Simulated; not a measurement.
# BrGaH₄OSi: one molecule under many settings, part 2 of 2

Gaussian basis; the settings change from run to run. Earlier steps stand in the parts before.

### 7 HSE06/aug-cc-pVTZ

Set apart from the defaults: multiplicity 3, the search for lower states set to off.

in.yaml

```yaml
crystal:
  periodic: [false, false, false]
  atoms:
    - {symbol: O, position_ang: [-0.433517, 1.838992, -0.502659]}
    - {symbol: Si, position_ang: [0.537416, 0.544236, -0.161089]}
    - {symbol: Ga, position_ang: [-0.877982, -1.319928, 0.383292]}
    - {symbol: Br, position_ang: [0.355179, -3.210448, 0.885115]}
    - {symbol: H, position_ang: [-0.010678, 2.665810, -0.740581]}
    - {symbol: H, position_ang: [1.404465, 0.189239, -1.322269]}
    - {symbol: H, position_ang: [1.447947, 0.830669, 0.985629]}
    - {symbol: H, position_ang: [-2.422829, -1.538569, 0.472563]}
basis:
  gaussian: {orbitals: aug-cc-pVTZ}
magnetization: {spin_polarized: true, initial_magnetization: 2}
hamiltonian: {xc: {name: HSE06}}
scf: {lower_state_search: off}
output: {forces: true}
```

The run is started by

```sh
$ dft run in.yaml --threads 4 --pin off --events-out ev --progress --plain --max-ram 10444MiB
```

What it wrote:

```text
Functional definition: HSE06
  name "HSE06"
  cite "Heyd, Scuseria & Ernzerhof, J. Chem. Phys. 118, 8207 (2003) doi:10.1063/1.1564060"
  cite "Krukau, Vydrov, Izmaylov & Scuseria, J. Chem. Phys. 125, 224106 (2006) doi:10.1063/1.2404663"
  cite "Heyd & Scuseria, J. Chem. Phys. 120, 7274 (2004) doi:10.1063/1.1668634"
  cite "Ernzerhof & Perdew, J. Chem. Phys. 109, 3313 (1998) doi:10.1063/1.476928"
  cite "Perdew, Burke & Ernzerhof, Phys. Rev. Lett. 77, 3865 (1996) doi:10.1103/PhysRevLett.77.3865"
  parent pbe
  parameter a = 0.25
  parameter omega = 0.11/bohr
  # The whole range is PBE's own exchange, as in plane waves. The composition of these papers is wPBEh.
  exchange = pbe_x - a*pbe_x_sr(omega) + a*exact_x_sr(omega)
  correlation = pbe_c
these checks for a lower state are left out or cut short: stability, starts, cluster_reference, orbital_swaps, neighbouring_geometries, increment
1790 factors; their error is unknown
121 factors; integrals over basis functions are off by at most 6.7e-6 eV
mean field evaluation 1: about -132388.6401 eV, gradient 4.1e1 eV
mean field evaluation 2: about -132354.9738 eV, gradient 9.0e1 eV
mean field evaluation 4: about -132393.4661 eV, gradient 1.5e1 eV
mean field evaluation 8: about -132395.3421 eV, gradient 4.6e-1 eV
mean field evaluation 16: about -132395.8300 eV, gradient 4.4e-3 eV
mean field -132395.82998676 eV, -4865.4570108969 hartree, gradient 3.4e-6 eV, S^2 2.005689; 0 other end points of the search recorded, 0 dependent functions left out
the calculation of the forces begins
reference -132395.83006208 eV, -4865.4570136645 hartree; 47, 45 occupied and 259, 261 virtual orbitals, 1790 factors
Total energy: -132395.83006208 eV, -4865.4570136645 hartree
Atom 0 at    -0.433517     1.838992    -0.502659 Å, force     0.115397    -0.438429     0.119914 eV/Å
Atom 1 at     0.537416     0.544236    -0.161089 Å, force     0.410489     0.918233    -0.264077 eV/Å
Atom 2 at    -0.877982    -1.319928     0.383292 Å, force    -0.676318    -0.780629     0.230481 eV/Å
Atom 3 at     0.355179    -3.210448     0.885115 Å, force     0.301219     0.069781    -0.025136 eV/Å
Atom 4 at    -0.010678     2.665810    -0.740581 Å, force    -0.047225     0.015208    -0.003380 eV/Å
Atom 5 at     1.404465     0.189239    -1.322269 Å, force    -0.074962    -0.142221    -0.122145 eV/Å
Atom 6 at     1.447947     0.830669     0.985629 Å, force    -0.069588    -0.058379     0.181030 eV/Å
Atom 7 at    -2.422829    -1.538569     0.472563 Å, force     0.040988     0.416436    -0.116687 eV/Å
Dipole moment:     0.290902     0.629849    -0.180571 e Å
Checks for a lower state left out: stability, starts, cluster_reference, orbital_swaps, neighbouring_geometries, increment
```

Run time: 7.5 s. Hardware: 4 threads of AMD EPYC 9R45, shared host; peak memory 1.5 GiB.

Largest force 1.058 eV/Å, dipole 3.44 D, ⟨S²⟩ 2.006.

### 8 B97/def2-TZVPP

Options: density fitting with cc-pVTZ-jkfit, the search for lower states set to full.

Edit in.yaml of step 7 so:

```diff
@@ -12,6 +12,5 @@
 basis:
-  gaussian: {orbitals: aug-cc-pVTZ}
-magnetization: {spin_polarized: true, initial_magnetization: 2}
-hamiltonian: {xc: {name: HSE06}}
-scf: {lower_state_search: off}
+  gaussian: {orbitals: def2-TZVPP, fitting: {mean_field: cc-pVTZ-jkfit}}
+hamiltonian: {xc: {name: B97}}
+scf: {lower_state_search: full}
 output: {forces: true}
```

Launched as before.

What it wrote, cut to the lines that bear on the results:

```text
Functional definition: B97
  name "B97"
  cite "Becke, J. Chem. Phys. 107, 8554 (1997) doi:10.1063/1.475007"
[...]
      + integral(e_c_pw_opposite_spin*poly(b97_u_opposite, cos0, cos1, cos2))
734 factors; integrals over basis functions are off by at most 9.9e-1 eV
[...]
mean field -132410.30126239 eV, -4865.9888204671 hartree, gradient 4.5e-5 eV, S^2 0.000000; 0 other end points of the search recorded, 0 dependent functions left out
[...]
reference -132410.30129036 eV, -4865.9888214951 hartree; 46, 46 occupied and 179, 179 virtual orbitals, 734 factors
Total energy: -132410.30129036 eV, -4865.9888214951 hartree
Atom 0 at    -0.433517     1.838992    -0.502659 Å, force    -0.104303     0.190018    -0.050839 eV/Å
Atom 1 at     0.537416     0.544236    -0.161089 Å, force     0.221647    -0.046846     0.008644 eV/Å
Atom 2 at    -0.877982    -1.319928     0.383292 Å, force    -0.150748     0.049134    -0.011237 eV/Å
Atom 3 at     0.355179    -3.210448     0.885115 Å, force     0.110334    -0.203161     0.054487 eV/Å
Atom 4 at    -0.010678     2.665810    -0.740581 Å, force    -0.018895     0.015864    -0.004024 eV/Å
Atom 5 at     1.404465     0.189239    -1.322269 Å, force    -0.002843     0.006122     0.016664 eV/Å
Atom 6 at     1.447947     0.830669     0.985629 Å, force    -0.003415    -0.003374    -0.017053 eV/Å
Atom 7 at    -2.422829    -1.538569     0.472563 Å, force    -0.051776    -0.007756     0.003358 eV/Å
Dipole moment:     0.012830     0.589733    -0.163998 e Å
```

Run time: 2.5 s. Hardware: 4 threads of AMD EPYC 9R45, shared host; peak memory 0.53 GiB.

Largest force 0.238 eV/Å, dipole 2.94 D.

### 9 wB97M-V/6-31G

Options: multiplicity 3, atoms shaken by 0.15 Å.

in.yaml

```yaml
crystal:
  periodic: [false, false, false]
  atoms:
    - {symbol: O, position_ang: [-0.469466, 1.718757, -0.304770]}
    - {symbol: Si, position_ang: [0.368926, 0.501610, -0.113526]}
    - {symbol: Ga, position_ang: [-0.864247, -1.174676, 0.479602]}
    - {symbol: Br, position_ang: [0.181364, -3.283306, 1.119027]}
    - {symbol: H, position_ang: [0.007582, 2.798598, -0.813475]}
    - {symbol: H, position_ang: [1.391696, 0.132363, -1.402006]}
    - {symbol: H, position_ang: [1.464575, 0.857719, 1.048352]}
    - {symbol: H, position_ang: [-2.358916, -1.915636, 0.601229]}
basis:
  gaussian: {orbitals: 6-31G}
magnetization: {spin_polarized: true, initial_magnetization: 2}
hamiltonian: {xc: {name: wB97M-V}}
output: {forces: true}
```

Launched as before.

What it wrote:

```text
Functional definition: wB97M-V
  name "wB97M-V"
  cite "Mardirossian & Head-Gordon, J. Chem. Phys. 144, 214110 (2016) doi:10.1063/1.4952647"
  cite "Becke, J. Chem. Phys. 107, 8554 (1997) doi:10.1063/1.475007"
  cite "Vydrov & Van Voorhis, J. Chem. Phys. 133, 244103 (2010) doi:10.1063/1.3521275"
  # Of w^i u^j: cxij and so on, Table III.
  parameter omega = 0.3/bohr
  parameter cx = 0.15
  parameter cx01 = 1.007
  parameter cx10 = 0.259
  parameter css00 = 0.443
  parameter css04 = -1.437
  parameter css10 = -4.535
  parameter css20 = -3.390
  parameter css43 = 4.278
  parameter cos00 = 1.000
  parameter cos10 = 1.358
  parameter cos20 = 2.924
  parameter cos21 = -8.812
  parameter cos60 = -1.390
  parameter cos61 = 9.142
  parameter b = 6.0
  parameter c = 0.01
  gx(w, u) = 1 - cx + cx01*u + cx10*w
  gss(w, u) = css00 + css04*u^4 + css10*w + css20*w^2 + css43*w^4*u^3
  gos(w, u) = cos00 + cos10*w + (cos20 + cos21*u)*w^2 + (cos60 + cos61*u)*w^6
  exchange = spin_sum(e_x_unif_sr(omega)*gx(b97_w, b97_u_x)) + cx*exact_x_sr(omega) + exact_x_lr(omega)
  correlation = spin_sum(e_c_pw_mod_same_spin*gss(b97_w, b97_u_same))
      + integral(e_c_pw_mod_opposite_spin*gos(b97_w_opposite, b97_u_opposite)) + vv10(b, c)
859 factors; integrals over basis functions are off by at most 4.7e-4 eV
274 factors; integrals over basis functions are off by at most 5.8e-6 eV
mean field evaluation 1: about -132371.2409 eV, gradient 3.8e1 eV
mean field evaluation 2: about -132349.5774 eV, gradient 8.0e1 eV
mean field evaluation 4: about -132377.6714 eV, gradient 5.9e0 eV
mean field evaluation 8: about -132378.0292 eV, gradient 1.3e0 eV
mean field evaluation 16: about -132378.9774 eV, gradient 1.2e-1 eV
mean field evaluation 32: about -132378.6966 eV, gradient 1.9e0 eV
mean field -132378.97769879 eV, -4864.8377007368 hartree, gradient 2.3e-5 eV, S^2 2.006167; 6 other end points of the search recorded, 0 dependent functions left out
the calculation of the forces begins
reference -132378.97775384 eV, -4864.8377027596 hartree; 47, 45 occupied and 41, 43 virtual orbitals, 859 factors
Total energy: -132378.97775384 eV, -4864.8377027596 hartree
Atom 0 at    -0.469466     1.718757    -0.304770 Å, force    -4.377946    14.680087    -4.375035 eV/Å
Atom 1 at     0.368926     0.501610    -0.113526 Å, force    10.351717    -7.409768     0.675006 eV/Å
Atom 2 at    -0.864247    -1.174676     0.479602 Å, force    -2.257498    -1.877563     1.086309 eV/Å
Atom 3 at     0.181364    -3.283306     1.119027 Å, force    -0.027698    -0.327502     0.039945 eV/Å
Atom 4 at     0.007582     2.798598    -0.813475 Å, force    -2.429644    -5.053039     2.457905 eV/Å
Atom 5 at     1.391696     0.132363    -1.402006 Å, force    -1.171840     0.457966     1.293932 eV/Å
Atom 6 at     1.464575     0.857719     1.048352 Å, force    -0.876915    -0.642128    -0.980621 eV/Å
Atom 7 at    -2.358916    -1.915636     0.601229 Å, force     0.789824     0.171947    -0.197441 eV/Å
Dipole moment:     0.160749     0.281752    -0.244040 e Å
```

Run time: 6 s. Hardware: 4 threads of AMD EPYC 9R45, shared host; peak memory 0.59 GiB.

Largest force 15.931 eV/Å, dipole 1.95 D, ⟨S²⟩ 2.006.

### 10 PBE0-DH/6-31G*

This run has multiplicity 3.

in.yaml

```yaml
crystal:
  periodic: [false, false, false]
  atoms:
    - {symbol: O, position_ang: [-0.433517, 1.838992, -0.502659]}
    - {symbol: Si, position_ang: [0.537416, 0.544236, -0.161089]}
    - {symbol: Ga, position_ang: [-0.877982, -1.319928, 0.383292]}
    - {symbol: Br, position_ang: [0.355179, -3.210448, 0.885115]}
    - {symbol: H, position_ang: [-0.010678, 2.665810, -0.740581]}
    - {symbol: H, position_ang: [1.404465, 0.189239, -1.322269]}
    - {symbol: H, position_ang: [1.447947, 0.830669, 0.985629]}
    - {symbol: H, position_ang: [-2.422829, -1.538569, 0.472563]}
basis:
  gaussian: {orbitals: "6-31G*"}
magnetization: {spin_polarized: true, initial_magnetization: 2}
hamiltonian: {xc: {name: PBE0-DH}}
```

The command is unchanged.

What it wrote, cut to the lines that bear on the results:

```text
Functional definition: PBE0-DH
  name "PBE0-DH"
  cite "Brémond & Adamo, J. Chem. Phys. 135, 024106 (2011) doi:10.1063/1.3604569"
  cite "Perdew, Burke & Ernzerhof, Phys. Rev. Lett. 77, 3865 (1996) doi:10.1103/PhysRevLett.77.3865"
[...]
1060 factors; integrals over basis functions are off by at most 9.8e-4 eV
[...]
mean field -132366.28697175 eV, -4864.3713251199 hartree, gradient 1.9e-6 eV, S^2 2.007182; 2 other end points of the search recorded, 0 dependent functions left out
24 core orbitals not correlated: weight in the atoms' cores, before any rotation towards them, 1.000 or more for the frozen orbitals, at most 0.000 for the correlated occupied ones
reference -132366.28699753 eV, -4864.3713260675 hartree; 23, 21 occupied and 65, 67 virtual orbitals, 1060 factors
second order -25.40611602 eV of doubles, -0.00000000 eV of singles
Total energy: -132369.46276203 eV, -4864.4880332603 hartree
```

Wall time 2.2 s (4 threads of AMD EPYC 9R45, shared host); peak memory 0.47 GiB.

⟨S²⟩ 2.007.

### 11 All runs side by side

```csv
level,charge,multiplicity,geometry,functions,energy (eV),time
CAM-B3LYP/x2c-TZVPPall,0,1,relaxed,225,-133834.826,1.9 s
revPBE0/STO-3G,0,1,relaxed,54,-130908.227,2.5 s
PBE/aug-cc-pVTZ,0,1,relaxed,306,-132395.421,11 s
BHLYP/def2-TZVPD,1,2,relaxed,230,-133506.132,12 s
HF/def2-TZVP,0,1,relaxed,188,-132300.124,1.4 s
HSE06/aug-cc-pVTZ,0,3,relaxed,306,-132395.830,7.5 s
B97/def2-TZVPP,0,1,relaxed,225,-132410.301,2.5 s
wB97M-V/6-31G,0,3,shaken,88,-132378.978,6 s
PBE0-DH/6-31G*,0,3,relaxed,112,-132369.463,2.2 s
```

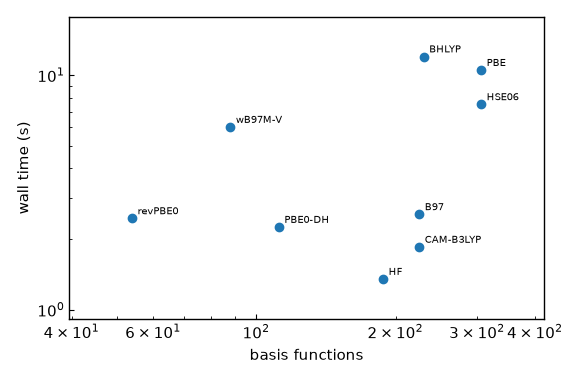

Wall time against the number of basis functions (shared host).

### 12 Results

The summary covers parts 1 to 2.

| quantity | value |
| --- | --- |
| runs | 9 |
| quickest | HF/def2-TZVP, 1.4 s |
| slowest | BHLYP/def2-TZVPD, 12 s |
| spread of total energies, same state and geometry | 2926.6 eV |
| dipole, same state and geometry | 1.83 to 3.22 D |

Run time spans a factor of 9, from HF/def2-TZVP to BHLYP/def2-TZVPD. The jobs differ in tasks and options as well as level. Total energies at one charge and spin differ by 2927 eV between levels, so only differences within one level mean anything. Some of these runs are scalar-relativistic and others not, which shifts the totals of all-electron atoms past neon by several eV an atom and more; core potentials, where a basis has them, take the core out of the total altogether. At the PBE0-D4/def2-TZVP geometry and in the same state, the sound runs without point charges leave forces up to 3.63 eV/Å (revPBE0/STO-3G). At that geometry and state the dipole changes by 76 % between the lowest and highest value.
